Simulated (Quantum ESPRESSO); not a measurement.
# BP (F-43m): modes at Γ and the response to a field, part 2 of 3

Which modes does BP (F-43m) have at the zone centre?

Quantum ESPRESSO 7.5; DFT PBE, scalar-relativistic, plane waves, GBRV ultrasoft pseudopotentials.

So far. Step 2 (A first look): A gap of 1.3 eV opens on this mesh, so the crystal is taken as an insulator; the start stands at 1.0 GPa. Step 4 (Self-consistent run for the response): The cell stands at 0.022 GPa, close enough for phonons. The relaxed cell has a = 4.546 Å (conventional setting).

### Step 5. Zone-centre response

At q = 0 one unit cell holds all displacements; symmetry groups them into irreducible representations that are solved one by one. The response to a field gives ε∞ and the Born charges, which polar modes need.

The input, ph.in:

```
phonons
&inputph
   prefix = 'x'
   outdir = './tmp'
   fildyn = 'g.dyn'
   tr2_ph = 1.0d-18
   epsil = .true.
/
0.000000000000 0.000000000000 0.000000000000
```

On the command line:

```
> OMP_NUM_THREADS=1 mpirun -n 4 ph.x -nk 4 -in ph.in > ph.out
```

The log of the run:

```text
[banners, grids, parts of the stress and lines that vanish by symmetry left out]
[banner, memory and clock lines left out]
Program PHONON v.7.5

     ./tmp/x.save/

     IMPORTANT: XC functional enforced from input :
     Exchange-correlation= PBE
                           (   1   4   3   4   0   0   0)
     Any further DFT definition will be discarded
     Please, verify this is what you really want

     G-vector sticks info

     Reading collected, re-writing distributed wavefunctions in ./tmp/

     Number and degeneracy of irreps per q-point
       N         xq(1)         xq(2)         xq(3)   N irreps
       1   0.000000000   0.000000000   0.000000000       2
        3   3

     Calculation of q =    0.0000000   0.0000000   0.0000000

     phonons

     bravais-lattice index     =            2
     lattice parameter (alat)  =       8.5908  a.u.
     unit-cell volume          =     158.5053 (a.u.)^3
     number of atoms/cell      =            2
     number of atomic types    =            2
     kinetic-energy cut-off    =      50.0000  Ry
     charge density cut-off    =     400.0000  Ry
     convergence threshold     =      1.0E-18
     beta                      =       0.7000
     number of iterations used =            4
     Exchange-correlation= PBE
                           (   1   4   3   4   0   0   0)

     celldm(1)=    8.59082  celldm(2)=    0.00000  celldm(3)=    0.00000
     celldm(4)=    0.00000  celldm(5)=    0.00000  celldm(6)=    0.00000

     crystal axes: (cart. coord. in units of alat)
               a(1) = ( -0.5000  0.0000  0.5000 )
               a(2) = (  0.0000  0.5000  0.5000 )
               a(3) = ( -0.5000  0.5000  0.0000 )

     reciprocal axes: (cart. coord. in units 2 pi/alat)
               b(1) = ( -1.0000 -1.0000  1.0000 )
               b(2) = (  1.0000  1.0000  1.0000 )
               b(3) = ( -1.0000  1.0000 -1.0000 )

     Atoms inside the unit cell:

     Cartesian axes

     site n.  atom      mass           positions (alat units)
        1  B      10.8100   tau(    1) = (    0.00000    0.00000    0.00000  )
        2  P      30.9738   tau(    2) = (   -0.25000    0.25000    0.25000  )

     Computing dynamical matrix for
                    q = (   0.0000000   0.0000000   0.0000000 )

     25 Sym.Ops. (with q -> -q+G )

     G cutoff =  747.7723  (  21547 G-vectors)     FFT grid: ( 40, 40, 40)
     G cutoff =  373.8861  (   7631 G-vectors)  smooth grid: ( 27, 27, 27)
     number of k points=    72
                       cart. coord. in units 2pi/alat
        k(    1) = (   0.0000000   0.0000000   0.0000000), wk =   0.0011574
        k(    2) = (  -0.0833333   0.0833333  -0.0833333), wk =   0.0092593
        k(    3) = (  -0.1666667   0.1666667  -0.1666667), wk =   0.0092593
        [... further k-points left out ...]

     PseudoPot. # 1 for B  read from file:
     ./pseudo/B.upf
     Pseudo is Ultrasoft + core correction, Zval =  3.0
     Using radial grid of  781 points,  4 beta functions with:
                l(1) =   0
                l(2) =   0
                l(3) =   1
                l(4) =   1
     Q(r) pseudized with  8 coefficients,  rinner =    1.100   1.100   1.100

     PseudoPot. # 2 for P  read from file:
     ./pseudo/P.upf
     Pseudo is Ultrasoft + core correction, Zval =  5.0
     Using radial grid of  903 points,  6 beta functions with:
                l(1) =   0
                l(2) =   0
                l(3) =   1
                l(4) =   1
                l(5) =   2
                l(6) =   2
     Q(r) pseudized with  8 coefficients,  rinner =    1.300   1.300   1.300
                                                       1.300   1.300

     Mode symmetry, T_d (-43m)  point group:

     Electric field:
     Dielectric constant
     Born effective charges as d Force / d E

     Atomic displacements:
     There are    2 irreducible representations

     Representation     1      3 modes -  To be done

     Representation     2      3 modes -  To be done

     Alpha used in Ewald sum =   2.8000

     Electric Fields Calculation

      iter #   1   av.it.:   5.6
      thresh= 1.000E-02 alpha_mix =  0.700 |ddv_scf|^2 =  3.777E-08

      iter #   2   av.it.:  13.6
      thresh= 1.944E-05 alpha_mix =  0.700 |ddv_scf|^2 =  1.117E-09

      iter #   3   av.it.:  13.0
      thresh= 3.342E-06 alpha_mix =  0.700 |ddv_scf|^2 =  9.052E-11

      iter #   4   av.it.:  12.9
      thresh= 9.514E-07 alpha_mix =  0.700 |ddv_scf|^2 =  3.937E-13

      iter #   5   av.it.:  12.9
      thresh= 6.274E-08 alpha_mix =  0.700 |ddv_scf|^2 =  1.237E-14

      iter #   6   av.it.:  13.1
      thresh= 1.112E-08 alpha_mix =  0.700 |ddv_scf|^2 =  4.936E-17

      iter #   7   av.it.:  13.0
      thresh= 7.025E-10 alpha_mix =  0.700 |ddv_scf|^2 =  1.966E-18

      iter #   8   av.it.:  13.1
      thresh= 1.402E-10 alpha_mix =  0.700 |ddv_scf|^2 =  3.023E-20

     End of electric fields calculation

          Dielectric constant in cartesian axis

          (       9.177317609      -0.000000000       0.000000000 )
          (      -0.000000000       9.177317609      -0.000000000 )
          (      -0.000000000      -0.000000000       9.177317609 )

          Effective charges (d Force / dE) in cartesian axis without acoustic sum rule applied (asr)

           atom    1  B     Mean Z*:       -0.49383
      Ex  (       -0.49383        0.00000        0.00000 )
      Ey  (        0.00000       -0.49383       -0.00000 )
      Ez  (        0.00000       -0.00000       -0.49383 )
           atom    2  P     Mean Z*:        0.48999
      Ex  (        0.48999       -0.00000       -0.00000 )
      Ey  (       -0.00000        0.48999        0.00000 )
      Ez  (       -0.00000        0.00000        0.48999 )

          Effective charges Sum: Mean:       -0.00383
             -0.00383        0.00000       -0.00000
              0.00000       -0.00383       -0.00000
             -0.00000       -0.00000       -0.00383

          Effective charges (d Force / dE) in cartesian axis with asr applied:
           atom    1  B     Mean Z*:       -0.49191
      E*x (       -0.49191        0.00000        0.00000 )
      E*y (        0.00000       -0.49191       -0.00000 )
      E*z (        0.00000       -0.00000       -0.49191 )
           atom    2  P     Mean Z*:        0.49191
      E*x (        0.49191       -0.00000       -0.00000 )
      E*y (       -0.00000        0.49191        0.00000 )
      E*z (       -0.00000        0.00000        0.49191 )

     Representation #   1 modes #   1   2   3

     Self-consistent Calculation

      iter #   1   av.it.:   6.6
      thresh= 1.000E-02 alpha_mix =  0.700 |ddv_scf|^2 =  3.172E-08

      iter #   2   av.it.:  13.7
      thresh= 1.781E-05 alpha_mix =  0.700 |ddv_scf|^2 =  1.525E-09

      iter #   3   av.it.:  13.2
      thresh= 3.906E-06 alpha_mix =  0.700 |ddv_scf|^2 =  9.148E-11

      iter #   4   av.it.:  13.2
      thresh= 9.565E-07 alpha_mix =  0.700 |ddv_scf|^2 =  1.081E-13

      iter #   5   av.it.:  13.4
      thresh= 3.287E-08 alpha_mix =  0.700 |ddv_scf|^2 =  7.290E-15

      iter #   6   av.it.:  13.6
      thresh= 8.538E-09 alpha_mix =  0.700 |ddv_scf|^2 =  3.161E-17

[...]
End of self-consistent calculation

     Convergence has been achieved

     Representation #   2 modes #   4   5   6

     Self-consistent Calculation

[...]
iter #   2   av.it.:  13.5
      thresh= 1.892E-05 alpha_mix =  0.700 |ddv_scf|^2 =  1.243E-09

      iter #   3   av.it.:  12.6
      thresh= 3.526E-06 alpha_mix =  0.700 |ddv_scf|^2 =  8.313E-11

      iter #   4   av.it.:  11.7
      thresh= 9.118E-07 alpha_mix =  0.700 |ddv_scf|^2 =  8.372E-14

      iter #   5   av.it.:  13.8
      thresh= 2.893E-08 alpha_mix =  0.700 |ddv_scf|^2 =  6.088E-15

      iter #   6   av.it.:  13.1
      thresh= 7.803E-09 alpha_mix =  0.700 |ddv_scf|^2 =  1.431E-17

      iter #   7   av.it.:  13.8
      thresh= 3.783E-10 alpha_mix =  0.700 |ddv_scf|^2 =  1.057E-18

      iter #   8   av.it.:  13.9
      thresh= 1.028E-10 alpha_mix =  0.700 |ddv_scf|^2 =  1.035E-20

     End of self-consistent calculation

     Convergence has been achieved

     Number of q in the star =    1
     List of q in the star:
          1   0.000000000   0.000000000   0.000000000

          Dielectric constant in cartesian axis

          (       9.177317609      -0.000000000       0.000000000 )
          (      -0.000000000       9.177317609      -0.000000000 )
          (      -0.000000000      -0.000000000       9.177317609 )

          Effective charges (d Force / dE) in cartesian axis without acoustic sum rule applied (asr)

           atom    1  B     Mean Z*:       -0.49383
      Ex  (       -0.49383        0.00000        0.00000 )
      Ey  (        0.00000       -0.49383       -0.00000 )
      Ez  (        0.00000       -0.00000       -0.49383 )
           atom    2  P     Mean Z*:        0.48999
      Ex  (        0.48999       -0.00000       -0.00000 )
      Ey  (       -0.00000        0.48999        0.00000 )
      Ez  (       -0.00000        0.00000        0.48999 )

          Effective charges Sum: Mean:       -0.00383
             -0.00383        0.00000       -0.00000
              0.00000       -0.00383       -0.00000
             -0.00000       -0.00000       -0.00383

          Effective charges (d Force / dE) in cartesian axis with asr applied:
           atom    1  B     Mean Z*:       -0.49191
      E*x (       -0.49191        0.00000        0.00000 )
      E*y (        0.00000       -0.49191       -0.00000 )
      E*z (        0.00000       -0.00000       -0.49191 )
           atom    2  P     Mean Z*:        0.49191
      E*x (        0.49191       -0.00000       -0.00000 )
      E*y (       -0.00000        0.49191        0.00000 )
      E*z (       -0.00000        0.00000        0.49191 )

     Diagonalizing the dynamical matrix

     q = (    0.000000000   0.000000000   0.000000000 )

 **************************************************************************
     freq (    1) =       0.042900 [THz] =       1.430974 [cm-1]
     freq (    2) =       0.042900 [THz] =       1.430974 [cm-1]
     freq (    3) =       0.042900 [THz] =       1.430974 [cm-1]
     freq (    4) =      23.986510 [THz] =     800.103841 [cm-1]
     freq (    5) =      23.986510 [THz] =     800.103841 [cm-1]
     freq (    6) =      23.986510 [THz] =     800.103841 [cm-1]
 **************************************************************************

     Mode symmetry, T_d (-43m)  point group:

     freq (   1-   3) =          1.4  [cm-1]   --> T_2  G_15 P_4   I+R
     freq (   4-   6) =        800.1  [cm-1]   --> T_2  G_15 P_4   I+R
```

Run time: 29 s. Hardware: 4 MPI ranks of Intel Xeon 6975P-C (Granite Rapids), shared host.

Numbers from this step:

```yaml
miss_of_the_charge_sum_rule: 0.003840 e
largest_acoustic_frequency_at_the_zone_centre_before_the_sum_rule: 1.43 cm⁻¹
highest_optical_zone_centre_mode_no_lo_to_term: 800.1 cm⁻¹
lowest_optical_zone_centre_mode: 800.1 cm⁻¹
mean_high_frequency_dielectric_constant: 9.177
largest_born_charge_in_size_third_of_the_trace: 0.4938 e
```

Born charge (rows field, columns displacement), before the sum rule (e), principal values of the symmetric part by kind of site:

```csv
atom,atoms with these values,low,middle,high,mean
B1,1,-0.4938,-0.4938,-0.4938,-0.4938
P2,1,0.4900,0.4900,0.4900,0.4900
```

In full for P2:

```
0.4900 0.0000 0.0000
0.0000 0.4900 0.0000
0.0000 0.0000 0.4900
```

High-frequency dielectric tensor:

```
9.18 0.00 0.00
0.00 9.18 0.00
0.00 0.00 9.18
```

The acoustic modes at Γ come out as far as 1.4 cm⁻¹ from zero, where they should vanish, a small numerical error; the Born charges miss their sum rule by 0.0038 e, which is good.

### Step 6. Modes with the sum rule

A rigid shift of the crystal must cost nothing, but grids and finite bases break this; the acoustic sum rule is imposed before the matrix is diagonalised again. With Born charges the intensities follow, and the static dielectric tensor.

The input, dynmat.in:

```
&input
   fildyn = 'g.dyn'
   asr = 'simple'
   fileig = 'dynmat.eig'
   lperm = .true.
/
```

On the command line:

```
> dynmat.x -in dynmat.in > dynmat.out
```

The log of the run:

```text
[banner, memory and clock lines left out]
Program DYNMAT v.7.5

     Reading Dynamical Matrix from file g.dyn
     ...Force constants read
     ...epsilon and Z* read
     A direction for q was not specified:TO-LO splitting will be absent

     Polarizability (A^3 units)
     multiply by 0.268401 for Clausius-Mossotti correction
        15.284389   -0.000000   -0.000000
        -0.000000   15.284389   -0.000000
         0.000000   -0.000000   15.284389

     IR activities are in (D/A)^2/amu units

# mode   [cm-1]    [THz]      IR
    1     -0.00   -0.0000    0.0000
    2      0.00    0.0000    0.0000
    3      0.00    0.0000    0.0000
    4    800.10   23.9864    0.6967
    5    800.10   23.9864    0.6967
    6    800.10   23.9864    0.6967

Electronic dielectric permittivity tensor (relative, adimensional)
         9.177318   -0.000000   -0.000000
        -0.000000    9.177318   -0.000000
         0.000000   -0.000000    9.177318

 ... with zone-center polar mode contributions
         9.276138   -0.000000    0.000000
        -0.000000    9.276138   -0.000000
         0.000000   -0.000000    9.276138
```

It took 0.68 s on 1 thread.

Read from the output:

- mean static dielectric constant: 9.276

Unit eigenvectors of the mass-weighted matrix after the sum rule; no LO-TO term. Modes at Γ, with each element's share of the kinetic energy:

```
mode  frequency (cm⁻¹)  symmetry  B %  P %
   1               0.0  acoustic   26   74
   2               0.0  acoustic   26   74
   3               0.0  acoustic   26   74
   4             800.1        T2   74   26
   5             800.1        T2   74   26
   6             800.1        T2   74   26
```

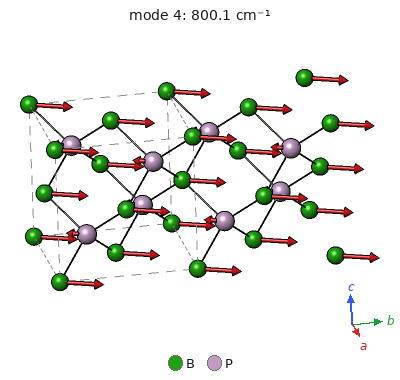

Displacement patterns of mode 4 at Γ; arrows are exaggerated. Bonds to atoms that aren't drawn are left out. 1×2×1 conventional cells are drawn. Some periodic images of atoms are drawn too.

Degenerate modes summed, no LO-TO term. Lines of the infrared spectrum (strongest = 100):

```csv
position (cm⁻¹),lines merged,label,"IR intensity, relative"
800,3,T2,100
```

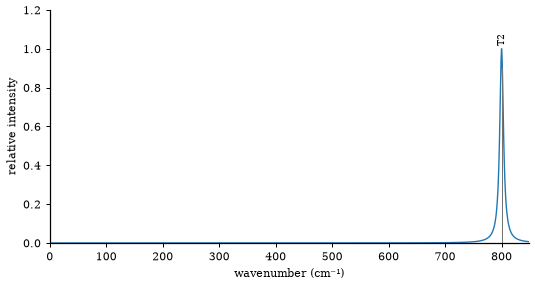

The infrared spectrum, broadened with Lorentzians of width 8 cm⁻¹; bars mark the lines.

Static dielectric tensor (ions relaxed, fixed cell):

```
9.28 0.00 0.00
0.00 9.28 0.00
0.00 0.00 9.28
```

The rule moves no optical mode by more than 0.1 cm⁻¹.

[end of part 2 of 3]

[Host names and launcher messages were left out of these logs when they were recorded.]

[Logs are printed without paths, hosts, clocks, repeated set-up lines and the standing remarks that a program may print on its own settings, such as how far it seeks lower states.]

[Hosts, paths, dates, database ids (printed as entryN), source tags and the programs' standing remarks are cut or masked in the printed files.]
